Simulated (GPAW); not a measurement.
## A GW run on KI (Fm-3m) in GPAW, with inputs changed

What do changed inputs do to GW on KI (Fm-3m)?

Main program and level: GPAW 26.7.0; PBE and many-body steps on it, plane waves.

### Step 1. Starting point

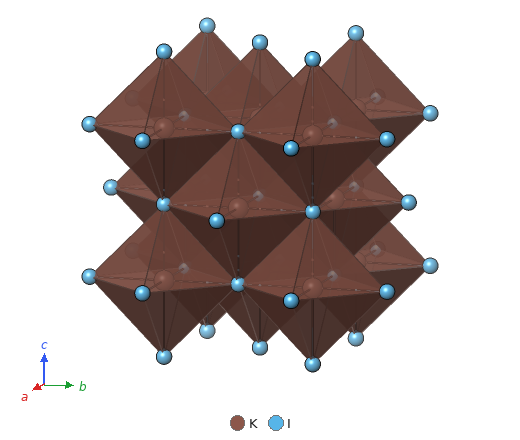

The starting structure, seen slightly off an axis (potassium brown, iodine blue). This picture shows the conventional cell, with its axes. Some periodic images of atoms are drawn too.

Coordinates:

```cif
data_structure
_symmetry_space_group_name_H-M 'Fm-3m'
_symmetry_Int_Tables_number 225
_cell_length_a 7.0655
_cell_length_b 7.0655
_cell_length_c 7.0655
_cell_angle_alpha 90.000
_cell_angle_beta 90.000
_cell_angle_gamma 90.000
_cell_volume 352.73
loop_
_atom_site_label
_atom_site_type_symbol
_atom_site_symmetry_multiplicity
_atom_site_Wyckoff_symbol
_atom_site_fract_x
_atom_site_fract_y
_atom_site_fract_z
_atom_site_occupancy
K1 K 4 a 0.00000 0.00000 0.00000 1
I1 I 4 b 0.50000 0.00000 0.00000 1
```

The cell and positions come from the Crystallography Open Database and are kept as given unless a step says otherwise. Spin-orbit coupling is left out unless a step names it.

### Step 2. Base

This step: GPAW 26.7.0; G0W0 on PBE, plane waves, PAW.

G0W0 replaces the xc potential by the self-energy, built once from these orbitals. Only a window of levels is corrected, while the sums run over the empty bands that the input names.

File run.py:

```python
import json
import numpy as np
from gpaw.mpi import world
from gpaw.response.g0w0 import G0W0

gw = G0W0('full.gpw',
    filename='gw',
    kpts=[0],
    bands=(6, 10),
    ecut=105,
    nbands=215,
    integrate_gamma='WS',
    ppa=True)
gw.calculate()
res = {mode: {k: v for k, v in r.items() if k != 'sigma_eskwn'}
       for mode, r in gw.all_results.items()}

if world.rank == 0:
    with open('result.json', 'w') as f:
        json.dump(res, f, default=lambda x: x.tolist())
```

Run with:

```console
$ mpirun -n 4 gpaw python run.py
```

Numbers of over 12 decimals in the logs are rounded to 6 here.

The program printed:

```text
Using integrator: PointIntegrator
FrequencyGridDescriptor(from 0.000+0.000j to 0.000+27.211j eV, 2 points)
Nonperiodic BCs:  [False False False]
Using integrator: PointIntegrator
FrequencyGridDescriptor(from 0.000+0.000j to 0.000+27.211j eV, 2 points)
Nonperiodic BCs:  [False False False]
  ___  _ _ _
 |   || | | |
 | | || | | |
 |__ ||_____|
 |___|

BZ k-points: Symmetries present (total): 48

  [... matrices ...]
64 k-points: 4 x 4 x 4 Monkhorst-Pack grid + [1/8,1/8,1/8]
8 k-points in the irreducible part of the Brillouin zone
       k-points in crystal coordinates                weights
   0:     0.00000000    0.00000000    0.00000000          1/64
   1:     0.25000000    0.25000000    0.00000000          6/64
   2:     0.25000000    0.25000000    0.25000000          8/64
   3:     0.50000000    0.25000000   -0.25000000          6/64
   4:     0.50000000    0.25000000    0.25000000         12/64
   5:     0.50000000    0.50000000    0.00000000          3/64
   6:     0.50000000    0.50000000    0.25000000         24/64
   7:     0.50000000    0.50000000    0.50000000          4/64

Distributing spins, k-points and bands (1 x 1 x 4) over 4 processes
Number of blocks: 1

Quasi particle states:
k-points (IBZ indices): [0]
Band range: (6, 10)
  [... matrices ...]
Computational parameters:
Plane wave cut-off: 105 eV
Number of bands: 215
Coulomb cutoff: None
Broadening: 0.1 eV

fxc modes: GW
Kernel: RPA
Using Godby-Needs plasmon-pole approximation:
  Fitting energy: i*E0, E0 = 1.000 Hartree
Summing all q:

Calculating screened Coulomb potential
No Coulomb truncation
FrequencyGridDescriptor(from 0.000+0.000j to 0.000+27.211j eV, 2 points)
Removing empty qpoint cache files...

Calculating chi0 body with:
    Ground state adapter containing:
    Number of spins: 1
    Number of kpoints: 64
    Number of irreducible kpoints: 8
    Number of completely occupied states: 8
    Number of partially occupied states: 8
    Occupied states memory: 1.907349 M / cpu

    Linear response parametrization:
    q_c: [0.0, 0.0, 0.0]
    Number of frequency points: 2
    Planewave cutoff: 105.0
    Number of bands: 215
    Number of planewaves: 181
    Broadening (eta): 1e-06
    comm.size: 4
    kncomm.size: 4
    blockcomm.size: 1

    Memory estimate of potentially large arrays:
        chi0_wGG: 0.999786 M / cpu
Integrating chi0 body.

Symmetries of q_c:
    Direct symmetries (Uq -> q): 48
    Indirect symmetries (TUq -> q): 0
In total 48 allowed symmetries.

  [... matrices ...]
8 groups of equivalent kpoints. 87.5% reduction.

Integral kind: response function
Integrating chi0 head and wings.

Symmetries of q_c:
    Direct symmetries (Uq -> q): 48
    Indirect symmetries (TUq -> q): 0
In total 48 allowed symmetries.

  [... matrices ...]
8 groups of equivalent kpoints. 87.5% reduction.

Integral kind: response function wings

Calculating chi0 body with:
    Ground state adapter containing:
    Number of spins: 1
    Number of kpoints: 64
    Number of irreducible kpoints: 8
    Number of completely occupied states: 8
    Number of partially occupied states: 8
    Occupied states memory: 1.907349 M / cpu

    Linear response parametrization:
[... the further q-points ...]

Results:
f:      Occupation numbers
eps:     KS-eigenvalues [eV]
vxc:     KS vxc [eV]
exx:     Exact exchange [eV]
sigma:   Self-energies [eV]
dsigma:  Self-energy derivatives
Z:       Renormalization factors
qp:      QP-energies [eV]

k-point 0 (0): (0.000, 0.000, 0.000)                GW
band       f     eps     vxc     exx   sigma  dsigma       Z      qp
                                                                   GW
   6   1.000   0.472 -14.167 -17.271   1.205  -0.217   0.821  -1.088
   7   1.000   0.472 -14.167 -17.271   1.205  -0.217   0.821  -1.088
   8   0.000   4.449  -7.838  -4.348  -2.883  -0.162   0.861   4.971
   9   0.000   6.979  -8.262  -3.910  -3.098  -0.171   0.854   8.050
```

Run time: 50 s. Hardware: 4 MPI ranks of Intel Xeon 6975P-C (Granite Rapids), shared host; peak memory 1.4 GiB; 3.3 min of CPU time.

Numbers from this step:

```yaml
g0w0_gap_on_the_points_computed: 6.059 eV
least_direct_g0w0_gap_on_the_computed_points: 6.059 eV
z_at_the_valence_top: 0.8215
z_at_the_conduction_bottom: 0.8607
starting_gap_on_the_mesh: 3.977 eV
k_of_the_valence_top: 0, 0, 0
k_of_the_conduction_bottom: 0, 0, 0
```

The gap on the mesh goes from 3.98 eV to 6.06 eV, a correction of +2.08 eV.

### Step 3. Treatment of q = 0

Edit run.py of step 2 so:

```diff
@@ -9,5 +9,5 @@
     bands=(6, 10),
-    ecut=105,
-    nbands=215,
-    integrate_gamma='WS',
+    ecut=140,
+    nbands=331,
+    integrate_gamma='reciprocal',
     ppa=True)
```

Run with:

```console
$ mpirun -n 4 gpaw python run.py
```

The program printed:

```text
Using integrator: PointIntegrator
FrequencyGridDescriptor(from 0.000+0.000j to 0.000+27.211j eV, 2 points)
Nonperiodic BCs:  [False False False]
Using integrator: PointIntegrator
FrequencyGridDescriptor(from 0.000+0.000j to 0.000+27.211j eV, 2 points)
Nonperiodic BCs:  [False False False]
  ___  _ _ _
 |   || | | |
 | | || | | |
 |__ ||_____|
 |___|

BZ k-points: Symmetries present (total): 48

  [... matrices ...]
64 k-points: 4 x 4 x 4 Monkhorst-Pack grid + [1/8,1/8,1/8]
8 k-points in the irreducible part of the Brillouin zone
       k-points in crystal coordinates                weights
   0:     0.00000000    0.00000000    0.00000000          1/64
   1:     0.25000000    0.25000000    0.00000000          6/64
   2:     0.25000000    0.25000000    0.25000000          8/64
[...]
6:     0.50000000    0.50000000    0.25000000         24/64
   7:     0.50000000    0.50000000    0.50000000          4/64

Distributing spins, k-points and bands (1 x 1 x 4) over 4 processes
Number of blocks: 1

Quasi particle states:
k-points (IBZ indices): [0]
Band range: (6, 10)
  [... matrices ...]
Computational parameters:
Plane wave cut-off: 140 eV
Number of bands: 331
Coulomb cutoff: None
Broadening: 0.1 eV

fxc modes: GW
Kernel: RPA
Using Godby-Needs plasmon-pole approximation:
  Fitting energy: i*E0, E0 = 1.000 Hartree
Summing all q:

Calculating screened Coulomb potential
No Coulomb truncation
FrequencyGridDescriptor(from 0.000+0.000j to 0.000+27.211j eV, 2 points)
Removing empty qpoint cache files...

Calculating chi0 body with:
    Ground state adapter containing:
    Number of spins: 1
    Number of kpoints: 64
    Number of irreducible kpoints: 8
    Number of completely occupied states: 8
    Number of partially occupied states: 8
    Occupied states memory: 1.907349 M / cpu

    Linear response parametrization:
    q_c: [0.0, 0.0, 0.0]
    Number of frequency points: 2
    Planewave cutoff: 140.0
    Number of bands: 331
    Number of planewaves: 331
    Broadening (eta): 1e-06
    comm.size: 4
    kncomm.size: 4
    blockcomm.size: 1

    Memory estimate of potentially large arrays:
        chi0_wGG: 3.343536 M / cpu
Integrating chi0 body.

Symmetries of q_c:
    Direct symmetries (Uq -> q): 48
    Indirect symmetries (TUq -> q): 0
In total 48 allowed symmetries.

  [... matrices ...]
8 groups of equivalent kpoints. 87.5% reduction.

Integral kind: response function
Integrating chi0 head and wings.

Symmetries of q_c:
    Direct symmetries (Uq -> q): 48
    Indirect symmetries (TUq -> q): 0
In total 48 allowed symmetries.

  [... matrices ...]
8 groups of equivalent kpoints. 87.5% reduction.

Integral kind: response function wings

Calculating chi0 body with:
    Ground state adapter containing:
    Number of spins: 1
    Number of kpoints: 64
    Number of irreducible kpoints: 8
    Number of completely occupied states: 8
    Number of partially occupied states: 8
    Occupied states memory: 1.907349 M / cpu

    Linear response parametrization:
[... the further q-points ...]

Results:
f:      Occupation numbers
eps:     KS-eigenvalues [eV]
vxc:     KS vxc [eV]
exx:     Exact exchange [eV]
sigma:   Self-energies [eV]
dsigma:  Self-energy derivatives
Z:       Renormalization factors
qp:      QP-energies [eV]

k-point 0 (0): (0.000, 0.000, 0.000)                GW
band       f     eps     vxc     exx   sigma  dsigma       Z      qp
                                                                   GW
   6   1.000   0.472 -14.167 -17.271   0.967  -0.209   0.827  -1.295
   7   1.000   0.472 -14.167 -17.271   0.967  -0.209   0.827  -1.295
   8   0.000   4.449  -7.838  -4.348  -2.786  -0.154   0.867   5.059
   9   0.000   6.979  -8.262  -3.910  -2.985  -0.162   0.860   8.155
```

Wall time 1.7 min (4 MPI ranks); peak memory 1.7 GiB.

Numbers from this step:

- G0W0 gap on the points computed: 6.354 eV
- least direct G0W0 gap on the computed points: 6.354 eV
- Z at the valence top: 0.8269
- Z at the conduction bottom: 0.8668
- starting gap on the mesh: 3.977 eV
- k of the valence top: 0, 0, 0
- k of the conduction bottom: 0, 0, 0

Against G0W0 in GPAW (4×4×4 mesh, 215 bands, screening to 105 eV, Godby-Needs plasmon pole), the gap moves by +0.295 eV.

### Step 4. Point outside the list

Edit run.py of step 3 so:

```diff
@@ -7,3 +7,3 @@
     filename='gw',
-    kpts=[0],
+    kpts=[13],
     bands=(6, 10),
@@ -11,3 +11,3 @@
     nbands=331,
-    integrate_gamma='reciprocal',
+    integrate_gamma='WS',
     ppa=True)
```

Run with:

```console
$ mpirun -n 4 gpaw python run.py
```

The program printed:

```text
Using integrator: PointIntegrator
FrequencyGridDescriptor(from 0.000+0.000j to 0.000+27.211j eV, 2 points)
Nonperiodic BCs:  [False False False]
Using integrator: PointIntegrator
FrequencyGridDescriptor(from 0.000+0.000j to 0.000+27.211j eV, 2 points)
Nonperiodic BCs:  [False False False]
  ___  _ _ _
 |   || | | |
 | | || | | |
 |__ ||_____|
 |___|

--- the script ended with ---
IndexError: index 13 is out of bounds for axis 0 with size 8
```

Wall time 12 s (4 MPI ranks); peak memory 0.6 GiB.

The run stopped with an error after 12 s.

The program's words: IndexError: index 13 is out of bounds for axis 0 with size 8

The fault put into this input: point outside the list.

### Step 5. Side by side

Times are wall times on 4 MPI ranks of Intel Xeon 6975P-C (Granite Rapids), shared host, good to a factor of about two.

```tsv
run	mesh	bands	screening cutoff (eV)	DFT gap (eV)	gap on the mesh (eV)	direct (eV)	time
base	4×4×4	215	105	3.977	6.059	6.059	50 s
treatment of q = 0	4×4×4	331	140	3.977	6.354	6.354	1.7 min
```

### Step 6. Summary of results

| Property | Result |
| --- | --- |
| base | 6.059 eV |
| treatment of q = 0 | 6.354 eV |
| known limits | not at the basis limit; no spin-orbit coupling |

Treatment of q = 0: +0.295 eV against base (keys changed: ecut_chi, nbands and integrate_gamma; the shift is their joint effect). Bands and cutoff are finite, so the gap is not at the basis limit. The miss can reach some tenths of an eV and take either sign; the mesh is an error of its own. These stock PAW sets were not made for GW; the filled d or f shell of I lies in the frozen core, which bears on start and correction. In the G0W0 runs levels were corrected at 1 k point alone, so a gap called «on the mesh» is the least over those, and an edge elsewhere would be missed. The many-body steps are scalar-relativistic: spin-orbit coupling is not in them.

[Paths, hosts, dates, memory and timing lines, banners, echoed tables and standing remarks are left out of the program output.]

[Logs are printed without paths, hosts, clocks, repeated set-up lines and the standing remarks that a program may print on its own settings, such as how far it seeks lower states.]

[Runs of the session that timed out or met a known fault of the program may be left out.]

[Hosts, paths, dates, database ids (printed as entryN), source tags and the programs' standing remarks are cut or masked in the printed files.]
